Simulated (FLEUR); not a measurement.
# Collinear magnetic orders of VClO with FLEUR, part 2 of 3

Does VClO prefer parallel or opposed moments?

FLEUR MaX-R8.1; PBE with U = 3.2 eV on V d; all-electron FLAPW, Dirac cores, scalar-relativistic bands.

So far, largest spin moment in the muffin-tin sphere (μB): step 2 (run 1 (ferro ++)) 1.86.

### 3. Start 2: antiferro +-

Reversing part of the moments tests the sign of the couplings between them.

File inp.xml:

```
<?xml version="1.0" encoding="UTF-8" standalone="no"?>
<fleurInput fleurInputVersion="0.39">
   <comment>
      VClO
   </comment>
   <calculationSetup>
      <cutoffs Kmax="4.4" Gmax="13.2" GmaxXC="13.2" numbands="0"/>
      <scfLoop itmax="120" minDistance="0.0001" maxIterBroyd="15" imix="Anderson" alpha="0.05" precondParam="0.0" spinf="2.0" sdNocoIR="T"/>
      <coreElectrons ctail="T" frcor="F" kcrel="0" coretail_lmax="0"/>
      <xcFunctional name="pbe" relativisticCorrections="F"/>
      <magnetism jspins="2"/>
      <soc l_soc="F" theta="0.0" phi="0.0" spav="F"/>
      <expertModes spex="0" secvar="F"/>
      <geometryOptimization l_f="F" forcealpha="1.0" forcemix="BFGS" epsdisp="0.00001" epsforce="0.00001"/>
      <ldaU l_linMix="F" mixParam="0.05" spinf="1.0"/>
   </calculationSetup>
   <cell>
      <bzIntegration valenceElectrons="52.0" mode="hist" fermiSmearingEnergy="0.00183747">
         <kPointListSelection listName="default-1"/>
         <xi:include xmlns:xi="http://www.w3.org/2001/XInclude" href="kpts.xml"> </xi:include>
      </bzIntegration>
      <xi:include xmlns:xi="http://www.w3.org/2001/XInclude" href="sym.xml"> </xi:include>
      <bulkLattice scale="1.0">
         <bravaisMatrix>
            <row-1>    6.2360962111799996     0.0000000000000000     0.0000000000000000</row-1>
            <row-2>    0.0000000000000000     7.1431647509879994     0.0000000000000000</row-2>
            <row-3>    0.0000000000000000     0.0000000000000000    14.9477336455860002</row-3>
         </bravaisMatrix>
      </bulkLattice>
   </cell>
   <atomSpecies>
      <species name="Vanadium (2.002" element="V" atomicNumber="23">
         <mtSphere radius="2.32" gridPoints="767" logIncrement="0.016"/>
         <atomicCutoffs lmax="8" lnonsphr="6"/>
         <electronConfig flipSpins="F">
            <coreConfig>(1s1/2) (2s1/2) (2p1/2) (2p3/2)</coreConfig>
            <valenceConfig>(3s1/2) (3p1/2) (3p3/2) (4s1/2) (3d3/2) (3d5/2)</valenceConfig>
            <stateOccupation state="(3d3/2)" spinUp="0.701" spinDown="0.499"/>
            <stateOccupation state="(3d5/2)" spinUp="1.8" spinDown="0.0"/>
         </electronConfig>
         <energyParameters s="4" p="4" d="3" f="4"/>
         <ldaU l="2" U="3.2" J="0.0" l_amf="F"/>
         <lo type="SCLO" l="0" n="3" eDeriv="0"/>
         <lo type="SCLO" l="1" n="3" eDeriv="0"/>
      </species>
      <species name="Vanadium (-2.002" element="V" atomicNumber="23">
         <mtSphere radius="2.32" gridPoints="767" logIncrement="0.016"/>
         <atomicCutoffs lmax="8" lnonsphr="6"/>
         <electronConfig flipSpins="F">
            <coreConfig>(1s1/2) (2s1/2) (2p1/2) (2p3/2)</coreConfig>
            <valenceConfig>(3s1/2) (3p1/2) (3p3/2) (4s1/2) (3d3/2) (3d5/2)</valenceConfig>
            <stateOccupation state="(3d3/2)" spinUp="0.499" spinDown="0.701"/>
            <stateOccupation state="(3d5/2)" spinUp="0.0" spinDown="1.8"/>
         </electronConfig>
         <energyParameters s="4" p="4" d="3" f="4"/>
         <ldaU l="2" U="3.2" J="0.0" l_amf="F"/>
         <lo type="SCLO" l="0" n="3" eDeriv="0"/>
         <lo type="SCLO" l="1" n="3" eDeriv="0"/>
      </species>
      <species name="Chlorine (Cl)" element="Cl" atomicNumber="17">
         <mtSphere radius="2.03" gridPoints="671" logIncrement="0.017"/>
         <atomicCutoffs lmax="8" lnonsphr="6"/>
         <electronConfig flipSpins="F">
            <coreConfig>(1s1/2) (2s1/2) (2p1/2) (2p3/2)</coreConfig>
            <valenceConfig>(3s1/2) (3p1/2) (3p3/2)</valenceConfig>
            <stateOccupation state="(3p1/2)" spinUp="0.833333" spinDown="0.833333"/>
            <stateOccupation state="(3p3/2)" spinUp="1.666667" spinDown="1.666667"/>
         </electronConfig>
         <energyParameters s="3" p="3" d="3" f="4"/>
      </species>
      <species name="Oxygen (O)" element="O" atomicNumber="8">
         <mtSphere radius="1.31" gridPoints="433" logIncrement="0.024"/>
         <atomicCutoffs lmax="6" lnonsphr="4"/>
         <electronConfig flipSpins="F">
            <coreConfig>(1s1/2)</coreConfig>
            <valenceConfig>(2s1/2) (2p1/2) (2p3/2)</valenceConfig>
            <stateOccupation state="(2p1/2)" spinUp="0.666667" spinDown="0.666667"/>
            <stateOccupation state="(2p3/2)" spinUp="1.333333" spinDown="1.333333"/>
         </electronConfig>
         <energyParameters s="2" p="2" d="3" f="4"/>
      </species>
   </atomSpecies>
   <atomGroups>
      <atomGroup species="Vanadium (2.002">
         <relPos label="                   1">.0000000000 1.000/2.000 .1148000000</relPos>
         <force calculate="T" relaxXYZ="TTT"/>
      </atomGroup>
      <atomGroup species="Vanadium (-2.002">
         <relPos label="                   2">1.000/2.000 .0000000000 -.1148000000</relPos>
         <force calculate="T" relaxXYZ="TTT"/>
      </atomGroup>
      <atomGroup species="Chlorine (Cl)">
         <relPos label="                   3">1.000/2.000 1.000/2.000 .3279000000</relPos>
         <force calculate="T" relaxXYZ="TTT"/>
      </atomGroup>
      <atomGroup species="Chlorine (Cl)">
         <relPos label="                   4">.0000000000 .0000000000 -.3279000000</relPos>
         <force calculate="T" relaxXYZ="TTT"/>
      </atomGroup>
      <atomGroup species="Oxygen (O)">
         <relPos label="                   5">1.000/2.000 1.000/2.000 -.0458000000</relPos>
         <force calculate="T" relaxXYZ="TTT"/>
      </atomGroup>
      <atomGroup species="Oxygen (O)">
         <relPos label="                   6">.0000000000 .0000000000 .0458000000</relPos>
         <force calculate="T" relaxXYZ="TTT"/>
      </atomGroup>
   </atomGroups>
   <output dos="F" band="F" slice="F">
      <bandDOS minEnergy="-.5*Htr" maxEnergy="0.5*Htr" sigma="0.015" storeEVData="T"/>
      <plotting iplot="0" polar="F">
         <plot TwoD="T" vec1="  1.0  0.0  0.0" vec2="  0.0  1.0  0.0" vec3="  0.0  0.0  1.0" zero="  0.0  0.0  0.0" file="plot"/>
      </plotting>
      <moessbauerParams electricFieldGradient="F" isomerShift="F" coreHyperfine="F" valenceHyperfine="F"/>
   </output>
</fleurInput>
```

File crystal.txt:

```
VClO
&input film=F cartesian=F /
3.30000000000  0.00000000000  0.00000000000
0.00000000000  3.78000000000  0.00000000000
0.00000000000  0.00000000000  7.91000000000
1.8897261246
1.0 1.0 1.0

6
23 0.00000000000  0.50000000000  0.11480000000 : 2.002
23 0.50000000000  0.00000000000  0.88520000000 : -2.002
17 0.50000000000  0.50000000000  0.32790000000
17 0.00000000000  0.00000000000  0.67210000000
8 0.50000000000  0.50000000000  0.95420000000
8 0.00000000000  0.00000000000  0.04580000000

&kpt div1=8 div2=6 div3=4 gamma=T /
```

On the command line:

```
> OMP_NUM_THREADS=1 inpgen -f crystal.txt > inpgen.log  # inp.xml is then edited as shown
> OMP_NUM_THREADS=1 mpirun -n 4 fleur_MPI > fleur.log
```

The program printed:

```text
[banner, memory and clock lines left out]
Welcome to FLEUR        (www.flapw.de)
      MaX-Release 8.1          (www.max-centre.eu)

 ========== k-point set info ==========
 Selected k-point list: default-1
 k-point list type: mesh
 8 x 6 x 4
 Number of k points: 60

 ------------Calculation Setup---------------------------
 Number of PE/node        :            4
 Number of OMP-threads    :            1
 k-points in parallel     :            4
 pe's per k-point         :            1
 No of k-point loops      :           15
 Eigenvalue solver        :       lapack
 Number of basis functions:         1016
 Approximate size of matrices (H+S) per k-point:         0.031 GB
 no density matrix found ... skipping LDA+U
 Reset of history
 Iteration:     1   Distance:      19.09849825 me/bohr^3
 Iteration:     2   Distance:      19.74553545 me/bohr^3
 Iteration:     3   Distance:      17.56285806 me/bohr^3
 Iteration:     4   Distance:      10.69580706 me/bohr^3
 Iteration:     5   Distance:      13.15624559 me/bohr^3
 Iteration:     6   Distance:       2.98071460 me/bohr^3
 Iteration:     7   Distance:       2.18397714 me/bohr^3
 Iteration:     8   Distance:       1.33834972 me/bohr^3
 Iteration:     9   Distance:       1.02312331 me/bohr^3
 Iteration:    10   Distance:       0.29827646 me/bohr^3
 Iteration:    11   Distance:       0.29649444 me/bohr^3
 Iteration:    12   Distance:       0.17536736 me/bohr^3
 Iteration:    13   Distance:       0.08276546 me/bohr^3
 Iteration:    14   Distance:       0.07732914 me/bohr^3
 Iteration:    15   Distance:       0.02285927 me/bohr^3
 Iteration:    16   Distance:       0.01912841 me/bohr^3
 Iteration:    17   Distance:       0.01846409 me/bohr^3
 Iteration:    18   Distance:       0.01288845 me/bohr^3
 Iteration:    19   Distance:       0.00823254 me/bohr^3
 Iteration:    20   Distance:       0.00240066 me/bohr^3
 Iteration:    21   Distance:       0.00432744 me/bohr^3
 Iteration:    22   Distance:       0.00260640 me/bohr^3
 Iteration:    23   Distance:       0.00139734 me/bohr^3
 Iteration:    24   Distance:       0.00055879 me/bohr^3
 Iteration:    25   Distance:       0.00021955 me/bohr^3
 Iteration:    26   Distance:       0.00007626 me/bohr^3

 ********************************************************************
 Run finished successfully
 Stop message:
   all done
 ********************************************************************

--- out.xml (last complete iteration) ---
<iteration numberForCurrentRun="   26" overallNumber="   26">
         [... left out ...]
         <bandgap value="1.5134546659" units="eV"/>
         <sumValenceSingleParticleEnergies value="-25.6455311295" units="Htr"/>
         <FermiEnergy value="0.1693705550" units="Htr"/>
         <valenceDensity>
            <mtCharges spin="1">
               <mtCharge atomType="1" total="6.6149444" s="1.1121569" p="3.1344873" d="2.3111344" f="0.0422923"/>
               <mtCharge atomType="2" total="4.7840688" s="1.1028398" p="3.1240229" d="0.4983637" f="0.0427460"/>
               <mtCharge atomType="3" total="2.6043521" s="0.8013115" p="1.7865876" d="0.0140316" f="0.0018354"/>
               <mtCharge atomType="4" total="2.6074767" s="0.8013747" p="1.7965641" d="0.0085478" f="0.0007623"/>
               <mtCharge atomType="5" total="2.0990575" s="0.6451003" p="1.4518206" d="0.0018527" f="0.0002487"/>
               <mtCharge atomType="6" total="2.0911703" s="0.6438092" p="1.4449915" d="0.0020607" f="0.0002686"/>
            </mtCharges>
            <mtCharges spin="2">
               <mtCharge atomType="1" total="4.7840615" s="1.1028383" p="3.1240215" d="0.4983589" f="0.0427461"/>
               <mtCharge atomType="2" total="6.6149424" s="1.1121570" p="3.1344873" d="2.3111322" f="0.0422923"/>
               <mtCharge atomType="3" total="2.6074748" s="0.8013745" p="1.7965625" d="0.0085478" f="0.0007623"/>
               <mtCharge atomType="4" total="2.6043551" s="0.8013120" p="1.7865900" d="0.0140317" f="0.0018355"/>
               <mtCharge atomType="5" total="2.0911828" s="0.6438095" p="1.4450039" d="0.0020607" f="0.0002686"/>
               <mtCharge atomType="6" total="2.0990669" s="0.6451009" p="1.4518295" d="0.0018526" f="0.0002487"/>
            </mtCharges>
            <spinDependentCharge spin="1" total="26.0000000" interstitial="5.1989302" mtSpheres="20.8010698"/>
            <spinDependentCharge spin="2" total="26.0000000" interstitial="5.1989165" mtSpheres="20.8010835"/>
            <totalCharge value="52.0000000000"/>
         </valenceDensity>
         [... left out ...]
         <magneticMomentsInMTSpheres units="muBohr">
            <globalMagMoment atomType="1" vec="0.00000   0.00000   1.83088"/>
            <localMagMoment atomType="1" vec="0.00000   0.00000   1.83088"/>
            <globalMagMoment atomType="2" vec="0.00000   0.00000  -1.83087"/>
            <localMagMoment atomType="2" vec="0.00000   0.00000  -1.83087"/>
            <globalMagMoment atomType="3" vec="0.00000   0.00000  -0.00312"/>
            <localMagMoment atomType="3" vec="0.00000   0.00000  -0.00312"/>
            <globalMagMoment atomType="4" vec="0.00000   0.00000   0.00312"/>
            <localMagMoment atomType="4" vec="0.00000   0.00000   0.00312"/>
            <globalMagMoment atomType="5" vec="0.00000   0.00000   0.00787"/>
            <localMagMoment atomType="5" vec="0.00000   0.00000   0.00787"/>
            <globalMagMoment atomType="6" vec="0.00000   0.00000  -0.00790"/>
            <localMagMoment atomType="6" vec="0.00000   0.00000  -0.00790"/>
         </magneticMomentsInMTSpheres>
         [... left out ...]
         <totalEnergy value="    -2972.2350569810" units="Htr">
            <sumOfEigenvalues value="    -1707.9762877306">
               <coreElectrons value="-1682.3307566011"/>
               <valenceElectrons value="-25.6455311295"/>
            </sumOfEigenvalues>
            <densityCoulombPotentialIntegral value="-4492.0086962175"/>
            <densityEffectivePotentialIntegral value="-4704.8329792941"/>
            <chargeDenXCDenIntegral value="-164.4544832119"/>
            <FockExchangeEnergyValence value="0.0000000000"/>
            <FockExchangeEnergyCore value="0.0000000000"/>
         [... left out ...]
            <dftUCorrection value="-0.2108282467"/>
            <tkbTimesEntropy value="0.0000000000"/>
            <freeEnergy value="-2972.2350569810"/>
            <extrapolationTo0K value="-2972.2350569810"/>
         </totalEnergy>
         [... left out ...]
         <ldaUDensityMatrixConvergence>
            <distance spin="1" distance="0.000007"/>
            <distance spin="2" distance="0.000007"/>
         </ldaUDensityMatrixConvergence>
         <densityConvergence units="me/bohr^3">
            <chargeDensity spin="1" distance="0.0000458279"/>
            <chargeDensity spin="2" distance="0.0000463974"/>
            <overallChargeDensity distance="0.0000518635"/>
            <spinDensity distance="0.0000762629"/>
         </densityConvergence>
      </iteration>
```

The job ended after 12 min (4 MPI ranks of Arm Neoverse V2, shared host; peak memory 0.61 GiB; 48 min of CPU time).

Spin moment in the muffin-tin sphere by atom:

```
atom  spin moment in the muffin-tin sphere (μB)
  V1                                       1.83
  V2                                      -1.83
 Cl3                                       0.00
 Cl4                                       0.00
  O5                                       0.01
  O6                                      -0.01
```

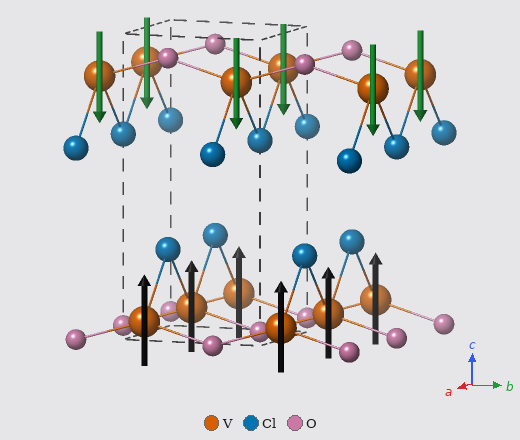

Spin moment in the muffin-tin sphere as arrows, the longest 1.83 μB. Up and down stand for the sign. Arrows give size and sign along the axis of quantisation, drawn up and down the page. The two directions have two colours. 2×2×1 cells are drawn. Some periodic images of atoms are drawn too.

Read from the output:

```yaml
free_energy: -80878.6361 eV
program_s_band_gap_on_this_mesh_in_a_metal_only_a_level_spacing: 1.513 eV
magnetization: 0 μB
final_state: antiferromagnetic
```

It lies 9.47 meV a seeded atom over the first start, and its largest moment is 1.83 μB against 1.86 μB.

### 4. Order 3, typed as antiferro q=(0,1/2,0) +-+-

Another pattern of signs weighs the neighbour shells otherwise.

This order needs a doubled cell of 12 atoms. The mesh is halved along the doubled vector, so that both cells sample the same points. The k list default-1 (kpts.xml, not shown) is a Γ-centred 8×3×4 mesh.

inp.xml, as its differences from that of step 3:

```diff
@@ -17,3 +17,3 @@
    <cell>
-      <bzIntegration valenceElectrons="52.0" mode="hist" fermiSmearingEnergy="0.00183747">
+      <bzIntegration valenceElectrons="104.0" mode="hist" fermiSmearingEnergy="0.00183747">
          <kPointListSelection listName="default-1"/>
@@ -25,3 +25,3 @@
             <row-1>    6.2360962111799996     0.0000000000000000     0.0000000000000000</row-1>
-            <row-2>    0.0000000000000000     7.1431647509879994     0.0000000000000000</row-2>
+            <row-2>    0.0000000000000000    14.2863295019759988     0.0000000000000000</row-2>
             <row-3>    0.0000000000000000     0.0000000000000000    14.9477336455860002</row-3>
@@ -84,3 +84,4 @@
       <atomGroup species="Vanadium (2.002">
-         <relPos label="                   1">.0000000000 1.000/2.000 .1148000000</relPos>
+         <relPos label="                   1">-1.000/4.000 1.000/8.000 .1148000000</relPos>
+         <relPos label="                   3">1.000/4.000 -1.000/8.000 -.1148000000</relPos>
          <force calculate="T" relaxXYZ="TTT"/>
@@ -88,3 +89,4 @@
       <atomGroup species="Vanadium (-2.002">
-         <relPos label="                   2">1.000/2.000 .0000000000 -.1148000000</relPos>
+         <relPos label="                   2">-1.000/4.000 -3.000/8.000 .1148000000</relPos>
+         <relPos label="                   4">1.000/4.000 3.000/8.000 -.1148000000</relPos>
          <force calculate="T" relaxXYZ="TTT"/>
@@ -92,3 +94,4 @@
       <atomGroup species="Chlorine (Cl)">
-         <relPos label="                   3">1.000/2.000 1.000/2.000 .3279000000</relPos>
+         <relPos label="                   5">1.000/4.000 1.000/8.000 .3279000000</relPos>
+         <relPos label="                   7">-1.000/4.000 -1.000/8.000 -.3279000000</relPos>
          <force calculate="T" relaxXYZ="TTT"/>
@@ -96,3 +99,4 @@
       <atomGroup species="Chlorine (Cl)">
-         <relPos label="                   4">.0000000000 .0000000000 -.3279000000</relPos>
+         <relPos label="                   6">1.000/4.000 -3.000/8.000 .3279000000</relPos>
+         <relPos label="                   8">-1.000/4.000 3.000/8.000 -.3279000000</relPos>
          <force calculate="T" relaxXYZ="TTT"/>
@@ -100,3 +104,4 @@
       <atomGroup species="Oxygen (O)">
-         <relPos label="                   5">1.000/2.000 1.000/2.000 -.0458000000</relPos>
+         <relPos label="                   9">1.000/4.000 1.000/8.000 -.0458000000</relPos>
+         <relPos label="                  11">-1.000/4.000 -1.000/8.000 .0458000000</relPos>
          <force calculate="T" relaxXYZ="TTT"/>
@@ -104,3 +109,4 @@
       <atomGroup species="Oxygen (O)">
-         <relPos label="                   6">.0000000000 .0000000000 .0458000000</relPos>
+         <relPos label="                  10">1.000/4.000 -3.000/8.000 -.0458000000</relPos>
+         <relPos label="                  12">-1.000/4.000 3.000/8.000 .0458000000</relPos>
          <force calculate="T" relaxXYZ="TTT"/>
```

File crystal.txt:

```
VClO
&input film=F cartesian=F /
3.30000000000  0.00000000000  0.00000000000
0.00000000000  7.56000000000  0.00000000000
0.00000000000  0.00000000000  7.91000000000
1.8897261246
1.0 1.0 1.0

12
23 0.00000000000  0.25000000000  0.11480000000 : 2.002
23 0.00000000000  0.75000000000  0.11480000000 : -2.002
23 0.50000000000  0.00000000000  0.88520000000 : 2.002
23 0.50000000000  0.50000000000  0.88520000000 : -2.002
17 0.50000000000  0.25000000000  0.32790000000
17 0.50000000000  0.75000000000  0.32790000000
17 0.00000000000  0.00000000000  0.67210000000
17 0.00000000000  0.50000000000  0.67210000000
8 0.50000000000  0.25000000000  0.95420000000
8 0.50000000000  0.75000000000  0.95420000000
8 0.00000000000  0.00000000000  0.04580000000
8 0.00000000000  0.50000000000  0.04580000000

&kpt div1=8 div2=3 div3=4 gamma=T /
```

The program printed:

```text
[banner, memory and clock lines left out]
Welcome to FLEUR        (www.flapw.de)
      MaX-Release 8.1          (www.max-centre.eu)

 ========== k-point set info ==========
 Selected k-point list: default-1
 k-point list type: mesh
 0 x 0 x 0
 Number of k points: 36

 [... set-up left out ...]
 no density matrix found ... skipping LDA+U
 Reset of history
 Iteration:     1   Distance:      19.35862846 me/bohr^3
 Iteration:     2   Distance:      19.97389062 me/bohr^3
 Iteration:     3   Distance:      17.73260836 me/bohr^3
 Iteration:     4   Distance:      11.20749007 me/bohr^3
[...]
[... left out ...]
            <freeEnergy value="-5944.4726936478"/>
            <extrapolationTo0K value="-5944.4726936478"/>
         </totalEnergy>
         [... left out ...]
         <ldaUDensityMatrixConvergence>
            <distance spin="1" distance="0.000017"/>
            <distance spin="2" distance="0.000015"/>
         </ldaUDensityMatrixConvergence>
         <densityConvergence units="me/bohr^3">
            <chargeDensity spin="1" distance="0.0000617801"/>
            <chargeDensity spin="2" distance="0.0000572129"/>
            <overallChargeDensity distance="0.0000717154"/>
            <spinDensity distance="0.0000950636"/>
         </densityConvergence>
      </iteration>
```

The job ended after 35 min (4 MPI ranks; peak memory 1.1 GiB; 2.3 h of CPU time).

Spin moment in the muffin-tin sphere by atom:

```
atom  spin moment in the muffin-tin sphere (μB)
  V1                                       1.85
  V2                                      -1.85
  V3                                       1.85
  V4                                      -1.85
 Cl5                                       0.00
 Cl6                                       0.00
 Cl7                                       0.00
 Cl8                                       0.00
  O9                                       0.00
 O10                                       0.00
 O11                                       0.00
 O12                                       0.00
```

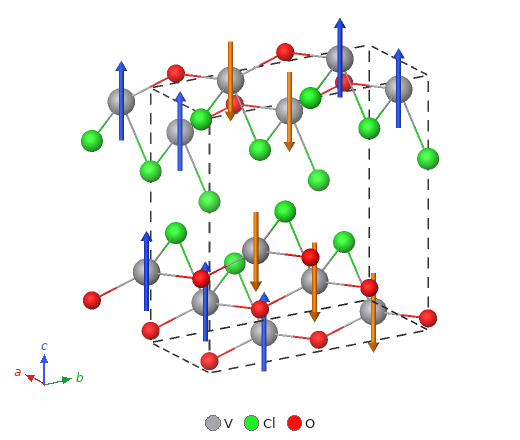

Spin moment in the muffin-tin sphere as arrows, the longest 1.85 μB. Up and down stand for the sign. Arrows give size and sign along the axis of quantisation, drawn up and down the page. The two directions have two colours. 2×1×1 cells are drawn. Some periodic images of atoms are drawn too.

Read from the output:

```
free energy                                                       : -161757.3425 eV
program's band gap on this mesh (in a metal only a level spacing) : 1.905 eV
magnetization                                                     : 0 μB
final state                                                       : antiferromagnetic
```

It lies 8.08 meV a seeded atom under the first start, and its largest moment is 1.85 μB against 1.86 μB.

(Part 2 of 3 ends here.)

[Logs and program files are shortened in this print: banners, set-up blocks, solver, clock and traceback lines can be left out without a mark of their own.]

[Logs are printed without paths, hosts, clocks, repeated set-up lines and the standing remarks that a program may print on its own settings, such as how far it seeks lower states.]

[Hosts, paths, dates, database ids (printed as entryN), source tags and the programs' standing remarks are cut or masked in the printed files.]

[Where a cell is said to come from a database of computed structures, the database is the Materials Project.]
